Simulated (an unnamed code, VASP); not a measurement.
# MoSe2 (MoSe2, cleavage plane) in two plane-wave programs, part 2 of 3

One calculation is typed for both programs; each brings its own data sets and cutoff. How far apart do they land?  The structure shown is the end of the unnamed-code relaxation below.

VASP 6.6.1 and the unnamed code.

So far: The structure; the unnamed code: relaxation, PBE with D3(BJ).

**3. VASP: single point, PBE with D3(BJ)**

Level of this step: PBE with D3(BJ), no spin polarisation; plane waves and PAW (Se, Mo_sv) (VASP).

The same cell, functional, mesh and smearing now go to VASP, with its own data sets and cutoff.

Lines of VASP's logs that name or quote its potential files are left out.

INCAR reads:

```
SYSTEM = MoSe2
PREC = Accurate
ENCUT = 400
EDIFF = 1E-06
NELM = 100
ISMEAR = -1
SIGMA = 0.01
LREAL = .FALSE.
ALGO = Normal
GGA = PE
IVDW = 12
NBANDS = 64
LASPH = .TRUE.
LORBIT = 11
LWAVE = .FALSE.
LCHARG = .FALSE.
KPAR = 4
ISIF = 0
LDIPOL = .TRUE.
IDIPOL = 3
DIPOL = 0.5 0.5 0.5
LVHAR = .TRUE.
```

POSCAR reads:

```
MoSe2
1.0
    3.3222601882      0.0000000000      0.0000000000
   -1.6611300941      2.8771617210      0.0000000000
    0.0000000000      0.0000000000     39.6249379634
Se Mo
8 4
Direct
    0.0000000000      0.0000000000      0.2128369215
    0.0000000000      0.0000000000      0.2966019416
    0.6666666667      0.3333333333      0.3726721276
    0.6666666667      0.3333333333      0.4563283211
    0.0000000000      0.0000000000      0.5436716789
    0.0000000000      0.0000000000      0.6273041549
    0.6666666667      0.3333333333      0.7033854022
    0.6666666667      0.3333333333      0.7871522177
    0.6666666667      0.3333333333      0.2547265545
    0.0000000000      0.0000000000      0.4145268290
    0.6666666667      0.3333333333      0.5854446546
    0.0000000000      0.0000000000      0.7452618486
```

KPOINTS reads:

```
Automatic mesh
0
Gamma
12 12 1
0 0 0
```

Potentials, in the order of the species: Se and Mo_sv (PBE family, release 64).

Command:

```bash
$ mpirun -np 4 vasp_std
```

Numbers of over 12 decimals in the logs are rounded to 6 here.

What it wrote:

```text
[banner, memory and clock lines left out]
running    4 mpi-ranks, on    1 nodes
 distrk:  each k-point on    1 cores,    4 groups
 distr:  one band on    1 cores,    1 groups

 POSCAR found type information on POSCAR SeMo
 POSCAR found :  2 types and      12 ions
 LDA part: xc-table for (Slater+PW92), standard interpolation
 POSCAR, INCAR and KPOINTS ok, starting setup
 FFT: planning ... GRIDC
 FFT: planning ... GRID_SOFT
 FFT: planning ... GRID
 WAVECAR not read
 entering main loop
       N       E                     dE             d eps       ncg     rms          rms(c)
DAV:   1     0.764566750544E+03    0.76457E+03   -0.50109E+04  3048   0.117E+03
DAV:   2    -0.270306237113E+02   -0.79160E+03   -0.76908E+03  2992   0.312E+02
DAV:   3    -0.815587372325E+02   -0.54528E+02   -0.53453E+02  2936   0.711E+01
DAV:   4    -0.838194022844E+02   -0.22607E+01   -0.22460E+01  3264   0.131E+01
DAV:   5    -0.838769011705E+02   -0.57499E-01   -0.57398E-01  3120   0.203E+00    0.344E+01
DAV:   6    -0.813871490882E+02    0.24898E+01   -0.29673E+01  2712   0.205E+01    0.106E+01
DAV:   7    -0.807841226733E+02    0.60303E+00   -0.19976E+01  2656   0.156E+01    0.959E+00
DAV:   8    -0.798043706299E+02    0.97975E+00   -0.34791E+00  2944   0.709E+00    0.245E+00
DAV:   9    -0.798238658826E+02   -0.19495E-01   -0.46099E-01  3064   0.216E+00    0.155E+00
DAV:  10    -0.798044629469E+02    0.19403E-01   -0.90127E-02  3016   0.123E+00    0.282E-01
DAV:  11    -0.798045949825E+02   -0.13204E-03   -0.60939E-03  3336   0.285E-01    0.145E-01
DAV:  12    -0.798042182618E+02    0.37672E-03   -0.11275E-03  3032   0.140E-01    0.724E-02
DAV:  13    -0.798041493897E+02    0.68872E-04   -0.29930E-04  3008   0.666E-02    0.265E-02
DAV:  14    -0.798041427295E+02    0.66602E-05   -0.97903E-05  2912   0.318E-02    0.186E-02
[...]
DAV:  20    -0.798044803935E+02   -0.13595E-04   -0.82974E-07  1896   0.177E-03    0.891E-04
DAV:  21    -0.798044887548E+02   -0.83613E-05   -0.26799E-07  1808   0.108E-03    0.482E-04
DAV:  22    -0.798044936387E+02   -0.48839E-05   -0.18032E-07  1752   0.743E-04    0.358E-04
DAV:  23    -0.798044967258E+02   -0.30871E-05   -0.19530E-07  1792   0.604E-04    0.268E-04
DAV:  24    -0.798045025202E+02   -0.57944E-05   -0.13731E-07  1704   0.527E-04    0.139E-04
DAV:  25    -0.798045050594E+02   -0.25393E-05   -0.82128E-08  1672   0.376E-04    0.952E-05
DAV:  26    -0.798045061855E+02   -0.11261E-05   -0.37207E-08  1600   0.273E-04    0.525E-05
DAV:  27    -0.798045066437E+02   -0.45819E-06   -0.24519E-08  1544   0.196E-04
   1 F= -.84935280E+02 E0= -.84935280E+02  d E =-.635630E-14
```

Hardware: 4 MPI ranks of Intel Xeon 6975P-C (Granite Rapids), shared host.

From OUTCAR (step 3):

```text
ion  position               nearest neighbor table
   1  0.000  0.000  0.213-   9 2.54   9 2.54   9 2.54
   2  0.000  0.000  0.297-   9 2.54   9 2.54   9 2.54
   3  0.667  0.333  0.373-  10 2.54  10 2.54  10 2.54
   4  0.667  0.333  0.456-  10 2.53  10 2.53  10 2.53
   5  0.000  0.000  0.544-  11 2.53  11 2.53  11 2.53
   6  0.000  0.000  0.627-  11 2.54  11 2.54  11 2.54
   7  0.667  0.333  0.703-  12 2.54  12 2.54  12 2.54
   8  0.667  0.333  0.787-  12 2.54  12 2.54  12 2.54
   9  0.667  0.333  0.255-   2 2.54   2 2.54   2 2.54   1 2.54   1 2.54   1 2.54
  10  0.000  0.000  0.415-   4 2.53   4 2.53   4 2.53   3 2.54   3 2.54   3 2.54
  11  0.667  0.333  0.585-   5 2.53   5 2.53   5 2.53   6 2.54   6 2.54   6 2.54
  12  0.000  0.000  0.745-   7 2.54   7 2.54   7 2.54   8 2.54   8 2.54   8 2.54

  LATTYP: Found a hexagonal cell.
 ALAT       =     3.3222601882
 C/A-ratio  =    11.9271025503

 Subroutine GETGRP returns: Found  6 space group operations
 (whereof  6 operations were pure point group operations)

The static configuration has the point symmetry C_3v.

 Found     19 irreducible k-points:

   k-points           NKPTS =     19   k-points in BZ     NKDIM =     19   number of bands    NBANDS=     64

   dimension x,y,z NGX =    24 NGY =   24 NGZ =  270
   dimension x,y,z NGXF=    48 NGYF=   48 NGZF=  540

   ENCUT  =  400.0 eV  29.40 Ry    5.42 a.u.   5.42  5.42 64.62*2*pi/ulx,y,z

   NELECT =     104.0000    total number of electrons

 k-points in reciprocal lattice and weights: Automatic mesh
   0.00000000  0.00000000  0.00000000       0.007
   0.08333333  0.00000000  0.00000000       0.042
   0.16666667 -0.00000000  0.00000000       0.042
   0.25000000  0.00000000  0.00000000       0.042
   0.33333333 -0.00000000  0.00000000       0.042
   0.41666667 -0.00000000  0.00000000       0.042
   0.50000000  0.00000000  0.00000000       0.021
   0.08333333  0.08333333  0.00000000       0.042
   0.16666667  0.08333333  0.00000000       0.083
[...]
0.33333333  0.25000000  0.00000000       0.083
   0.33333333  0.33333333  0.00000000       0.014

 dipolmoment           0.000000      0.000000     -0.000082 electrons x Angstroem

 average (electrostatic) potential at core
       1 -56.1313       2 -56.1575       3 -56.1619       4 -56.1431       5 -56.1443
       6 -56.1633       7 -56.1590       8 -56.1328       9 -79.6368      10 -79.6368
      11 -79.6377      12 -79.6384

 E-fermi :   2.6290

 k-point     1 :       0.0000    0.0000    0.0000
  band No.  band energies     occupation
    ...
     48       1.0780      2.00000
     49       1.4961      2.00000
     50       1.8901      2.00000
     51       2.3144      2.00000
     52       2.3574      2.00000
     53       4.7227      0.00000
     54       4.7227      0.00000
     55       4.7255      0.00000
     56       4.7255      0.00000
     57       4.7742      0.00000
    ...

 k-point     2 :       0.0833    0.0000    0.0000
  band No.  band energies     occupation
    ...
     48       1.2988      2.00000
     49       1.5033      2.00000
     50       1.8662      2.00000
     51       2.1761      2.00000
     52       2.1996      2.00000
     53       4.5115      0.00000
     54       4.5158      0.00000
     55       4.5181      0.00000
     56       4.5335      0.00000
     57       4.6308      0.00000
    ...

 k-point     3 :       0.1667   -0.0000    0.0000
  band No.  band energies     occupation
    ...
     48       1.2853      2.00000
     49       1.4235      2.00000
     50       1.6206      2.00000
     51       1.7198      2.00000
     52       1.7248      2.00000
     53       3.9304      0.00000
     54       4.0159      0.00000
     55       4.1149      0.00000
     56       4.2020      0.00000
     57       4.2138      0.00000
    ...

 Edisp (eV)   -5.13077

  energy-cutoff  :      400.00
  volume of cell :      378.76
      direct lattice vectors                 reciprocal lattice vectors
     3.322260188  0.000000000  0.000000000     0.300999905  0.173782376  0.000000000
    -1.661130094  2.877161721  0.000000000     0.000000000  0.347564752  0.000000000
     0.000000000  0.000000000 39.624937963     0.000000000  0.000000000  0.025236633

 POSITION                                       TOTAL-FORCE (eV/Angst)
 -----------------------------------------------------------------------------------
      0.00000      0.00000      8.43365         0.000000     -0.000000     -0.039817
      0.00000      0.00000     11.75283         0.000000      0.000000      0.038176
      1.66113      0.95905     14.76711        -0.000000      0.000000     -0.040992
      1.66113      0.95905     18.08198        -0.000000      0.000000      0.180609
      0.00000      0.00000     21.54296        -0.000000     -0.000000     -0.197180
      0.00000      0.00000     24.85689        -0.000000     -0.000000      0.040264
      1.66113      0.95905     27.87160        -0.000000     -0.000000     -0.037763
      1.66113      0.95905     31.19086        -0.000000     -0.000000      0.039329
      1.66113      0.95905     10.09352         0.000000     -0.000000     -0.002928
      0.00000      0.00000     16.42560        -0.000000     -0.000000     -0.000410
      1.66113      0.95905     23.19821        -0.000000      0.000000      0.018021
      0.00000      0.00000     29.53095         0.000000     -0.000000      0.002690
 -----------------------------------------------------------------------------------
    total drift:                               -0.000001      0.000000      0.000009

  FREE ENERGIE OF THE ION-ELECTRON SYSTEM (eV)
  ---------------------------------------------------
  free  energy   TOTEN  =       -84.9352804462 eV

  energy  without entropy=      -84.9352804462  energy(sigma->0) =      -84.93528045

 vacuum level on the upper side and lower side of the slab         7.291         7.292

 total charge
# of ion       s       p       d       tot
------------------------------------------
    1        1.477   2.327   0.061   3.865
    2        1.480   2.325   0.063   3.868
    3        1.480   2.325   0.063   3.868
    4        1.478   2.326   0.062   3.867
    5        1.478   2.327   0.062   3.867
    6        1.480   2.325   0.063   3.868
    7        1.480   2.325   0.063   3.868
    8        1.477   2.327   0.061   3.865
    9        2.271   6.182   3.931  12.384
   10        2.272   6.182   3.934  12.388
   11        2.272   6.182   3.935  12.389
   12        2.271   6.182   3.931  12.384
--------------------------------------------------
tot         20.917  43.333  16.230  80.479

[... 3 further parts left out ...]
```

**4. Comparison**

Known differences besides the PAW data sets themselves: the data sets hold 184 valence electrons in the unnamed code (default PAW (the set named soft_2) files) and 104 in VASP; the cutoff is 420 eV in the unnamed code and 400 eV in VASP. Total energies have different zeros and are not compared.

Both answers:

| quantity | unnamed code | VASP | difference |
| --- | --- | --- | --- |
| gap on the k mesh (eV) | 0.938 | 0.934 | +0.004 |

Forces on 10 of the 12 atoms, picked by the larger force of the two programs (eV/Å; atoms numbered as in POSCAR):

| atom | unnamed code x, y, z | VASP x, y, z |
| --- | --- | --- |
| Se1 | 0.000, 0.000, -0.003 | 0.000, 0.000, -0.040 |
| Se2 | 0.000, 0.000, 0.001 | 0.000, 0.000, 0.038 |
| Se3 | 0.000, 0.000, -0.004 | 0.000, 0.000, -0.041 |
| Se4 | 0.000, 0.000, 0.143 | 0.000, 0.000, 0.181 |
| Se5 | 0.000, 0.000, -0.160 | 0.000, 0.000, -0.197 |
| Se6 | 0.000, 0.000, 0.003 | 0.000, 0.000, 0.040 |
| Se7 | 0.000, 0.000, -0.001 | 0.000, 0.000, -0.038 |
| Se8 | 0.000, 0.000, 0.002 | 0.000, 0.000, 0.039 |
| Mo9 | 0.000, 0.000, -0.002 | 0.000, 0.000, -0.003 |
| Mo11 | 0.000, 0.000, 0.018 | 0.000, 0.000, 0.018 |

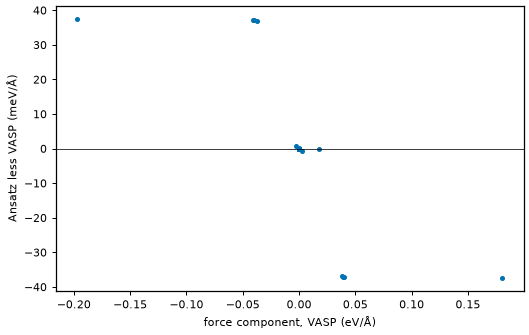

Difference of the force components against their size.

The forces differ by 18 meV/Å r.m.s., which is 36.9 % of the r.m.s. force of 0.05 eV/Å (both taken over all components).

**5. Further runs**

The difference is large enough to ask for its cause, so further runs change the set-up of one program at a time, as the table lists.

| run | r.m.s. force difference (meV/Å) |
| --- | --- |
| as above | 18 |
| VASP with the data sets Se_GW and Mo_sv_GW and a cutoff of 560 eV | 9.9 |

**6. The unnamed code: single point, PBE, spin-orbit coupling**

A single point gives forces, pressure and levels at one fixed geometry, so differences don't come from the geometry; what else differs is listed under the comparison.

The cell is taken from a series of runs on this material, whose earlier steps may have relaxed or scaled it; both programs get it as it stands.

input.yaml reads:

```yaml
crystal:
  lattice:
    - [3.3222601882, 0.0, 0.0]
    - [-1.6611300941, 2.877161721, 0.0]
    - [0.0, 0.0, 13.54295655]
  atoms:
    - { symbol: Se, position: [0.0, 0.0, 0.0] }
    - { symbol: Mo, position: [0.33333334, 0.66666668, 0.1222223201] }
    - { symbol: Se, position: [0.0, 0.0, 0.2444446402] }
    - { symbol: Se, position: [0.33333334, 0.66666668, 0.5000000005] }
    - { symbol: Mo, position: [0.0, 0.0, 0.6222223196] }
    - { symbol: Se, position: [0.33333334, 0.66666668, 0.7444446397] }
hamiltonian:
  xc: pbe
  pseudopotentials: { kind: paw_fr }
kpoints:
  mp_grid: { grid: [10, 10, 2] }
scf:
  occupations: { method: fixed }
  convergence: { dr2_threshold: 1.0e-09 }
output:
  eigenvalues: true
magnetization:
  noncollinear: true
  spin_orbit: true
checkpoint:
  write: pbe_soc.b.run
  compress: false
  write_wavefunctions: false
```

Command:

```bash
$ dft run input.yaml --threads 4 --pin off --max-ram 8192MiB --backend cpu --events-out ev --progress --plain --runs-dir out
```

What it wrote:

```text
[...]
non-collinear run that drives no moment, with spin-orbit: no starting moment large enough to seed its density (crystal.atoms[].spin), no starting occupations that ask for one, no magnetisation constraint and no magnetic field, so the semilocal B_xc is pinned to zero
Crystal: 6 atoms, lattice volume = 129.453 Å³
Basis set: ecut = 420 eV, 2541 PW (Γ)
[...]
k-point 0: bands = [... 88 lower, 10.3863, 10.3863, 11.2179, 11.2179, 13.5931, 13.5931, 13.6270, 13.6270, ... 16 higher]
  k-point 1: bands = [... 88 lower, 11.0197, 11.0197, 11.0197, 11.0197, 13.6064, 13.6064, 13.6064, 13.6064, ... 16 higher]
  k-point 2: bands = [... 88 lower, 10.4885, 10.4885, 11.0307, 11.0307, 13.3741, 13.3741, 13.4183, 13.4183, ... 16 higher]
  k-point 27: bands = [... 88 lower, 10.7200, 10.7200, 10.8917, 10.8917, 12.4451, 12.4451, 12.4522, 12.4522, ... 16 higher]
[key lines of the parts left out:]
SCF converged after 11 iterations
Magnetization: |M| = 0.0000 μB,  M = (+0.0000, +0.0000, +0.0000) μB
Free energy (F): -31795.431745 eV
Fermi energy:    11.217936 eV
```

It took 26 s on 4 threads of Arm Neoverse V1, shared host; peak memory 1.4 GiB.

**7. VASP: single point, PBE, spin-orbit coupling**

The same cell, functional and mesh now go to VASP, with its own data sets and cutoff.

INCAR reads:

```
SYSTEM = MoSe2
PREC = Accurate
ENCUT = 400
EDIFF = 1E-06
NELM = 100
ISMEAR = 0
SIGMA = 0.01
LREAL = .FALSE.
ALGO = Normal
GGA = PE
LNONCOLLINEAR = .TRUE.
MAGMOM = 0 0 0 0 0 0 0 0 0 0 0 0 0 0 0 0 0 0
NBANDS = 64
GGA_COMPAT = .FALSE.
LASPH = .TRUE.
LSORBIT = .TRUE.
LMAXMIX = 4
LORBIT = 11
LWAVE = .FALSE.
LCHARG = .FALSE.
KPAR = 4
ISIF = 2
```

POSCAR reads:

```
MoSe2
1.0
    3.3222601882      0.0000000000      0.0000000000
   -1.6611300941      2.8771617210      0.0000000000
    0.0000000000      0.0000000000     13.5429565500
Se Mo
4 2
Direct
    0.0000000000      0.0000000000      0.0000000000
    0.0000000000      0.0000000000      0.2444446402
    0.3333333400      0.6666666800      0.5000000005
    0.3333333400      0.6666666800      0.7444446397
    0.3333333400      0.6666666800      0.1222223201
    0.0000000000      0.0000000000      0.6222223196
```

KPOINTS reads:

```
Automatic mesh
0
Gamma
10 10 2
0 0 0
```

Command:

```bash
$ mpirun -np 4 vasp_ncl
```

What it wrote:

```text
[banner, memory and clock lines left out]
running    4 mpi-ranks, on    1 nodes
[...]
LDA part: xc-table for (Slater+PW92), standard interpolation
 POSCAR, INCAR and KPOINTS ok, starting setup
[...]
entering main loop
       N       E                     dE             d eps       ncg     rms          rms(c)
DAV:   1     0.403165577637E+03    0.40317E+03   -0.25024E+04  4168   0.123E+03
DAV:   2    -0.143678067551E+02   -0.41753E+03   -0.40399E+03  4520   0.338E+02
DAV:   3    -0.414075566487E+02   -0.27040E+02   -0.26528E+02  4368   0.739E+01
DAV:   4    -0.422380038554E+02   -0.83045E+00   -0.82406E+00  4648   0.118E+01
[...]
DAV:  14    -0.402240224420E+02   -0.10053E-04   -0.12773E-05  3664   0.156E-02    0.813E-03
DAV:  15    -0.402240240542E+02   -0.16122E-05   -0.25238E-06  3632   0.763E-03    0.247E-03
DAV:  16    -0.402240245235E+02   -0.46924E-06   -0.87389E-07  2816   0.512E-03
   1 F= -.40224025E+02 E0= -.40224025E+02  d E =-.127809E-53  mag=     0.0000    -0.0000     0.0000
```

Hardware: 4 MPI ranks of Intel Xeon 6975P-C (Granite Rapids), shared host.

OUTCAR, selected parts (step 7):

```text
  Total        0.5220188      0.5220188      1.9261391      0.0000000      0.0000000     -0.0000000
  in kB        6.4607858      6.4607858     23.8389338      0.0000000      0.0000000     -0.0000000
  external PRESSURE =      12.2535018 kB  Pullay stress =       0.0000000 kB

 POSITION                                       TOTAL-FORCE (eV/Angst)
 -----------------------------------------------------------------------------------
      0.00000      0.00000      0.00000         0.000000     -0.000000     -0.222325
      0.00000      0.00000      3.31050        -0.000000      0.000000      0.222325
      0.00000      1.91811      6.77148        -0.000000      0.000000     -0.222325
      0.00000      1.91811     10.08198        -0.000000      0.000000      0.222325
      0.00000      1.91811      1.65525         0.000000      0.000000      0.000000
      0.00000      0.00000      8.42673        -0.000000     -0.000000      0.000000
 -----------------------------------------------------------------------------------
    total drift:                               -0.000000     -0.000097     -0.000024

  FREE ENERGIE OF THE ION-ELECTRON SYSTEM (eV)
  ---------------------------------------------------
  free  energy   TOTEN  =       -40.2240245235 eV

  energy  without entropy=      -40.2240245235  energy(sigma->0) =      -40.22402452

 magnetization (x)
# of ion       s       p       d       tot
------------------------------------------
    1        0.000  -0.000   0.000  -0.000
    2       -0.000  -0.000   0.000  -0.000
    3        0.000  -0.000   0.000  -0.000
    4        0.000   0.000  -0.000   0.000
    5        0.000   0.000   0.000   0.000
    6       -0.000  -0.000   0.000   0.000
--------------------------------------------------
tot         -0.000  -0.000   0.000  -0.000

 magnetization (y)
# of ion       s       p       d       tot
------------------------------------------
    1        0.000  -0.000   0.000  -0.000
    2        0.000   0.000   0.000   0.000
    3        0.000   0.000   0.000   0.000
    4        0.000   0.000   0.000   0.000
    5       -0.000  -0.000   0.000   0.000
    6       -0.000   0.000   0.000   0.000
--------------------------------------------------
tot          0.000   0.000   0.000   0.000

 magnetization (z)
# of ion       s       p       d       tot
------------------------------------------
    1       -0.000   0.000  -0.000   0.000
    2        0.000  -0.000   0.000  -0.000
    3        0.000   0.000   0.000   0.000
    4       -0.000  -0.000  -0.000  -0.000
    5        0.000   0.000  -0.000   0.000
    6       -0.000   0.000   0.000   0.000
--------------------------------------------------
tot          0.000   0.000   0.000   0.000

[... 3 further parts left out ...]
[key lines of the parts left out:]
E-fermi :   5.7239
```

The run ends at a pressure of 1.23 GPa, with forces up to 0.22 eV/Å.

**8. Side by side**

What differs besides the data sets and the points named for the pairs above, as far as they apply: spin-orbit coupling enters by fully relativistic files in the unnamed code and inside the spheres in VASP; fixed occupations in the unnamed code, narrow Gaussian smearing in VASP; the data sets hold 92 valence electrons in the unnamed code (fully relativistic PAW (standard-fr) files) and 52 in VASP. Total energies have different zeros and are not compared.

Both answers:

| quantity | unnamed code | VASP | difference |
| --- | --- | --- | --- |
| gap on the k mesh (eV) | 1.059 | 1.056 | +0.003 |

**9. Further runs**

How far does this hang on the set-up? Further runs change one program's set-up at a time, as the table lists.

| run | difference in gap on the k mesh (eV) |
| --- | --- |
| as above | 0.0031 |
| VASP with the data sets Se_GW and Mo_sv_GW and a cutoff of 560 eV | 0.0048 |

(Part 2 of 3 ends here.)

[Lines on the potential files, build, host, timing and source positions are cut from VASP's logs without a mark.]

[Logs are printed without paths, hosts, clocks, repeated set-up lines and the standing remarks that a program may print on its own settings, such as how far it seeks lower states.]

[Hosts, paths, dates, database ids (printed as entryN), source tags and the programs' standing remarks are cut or masked in the printed files.]
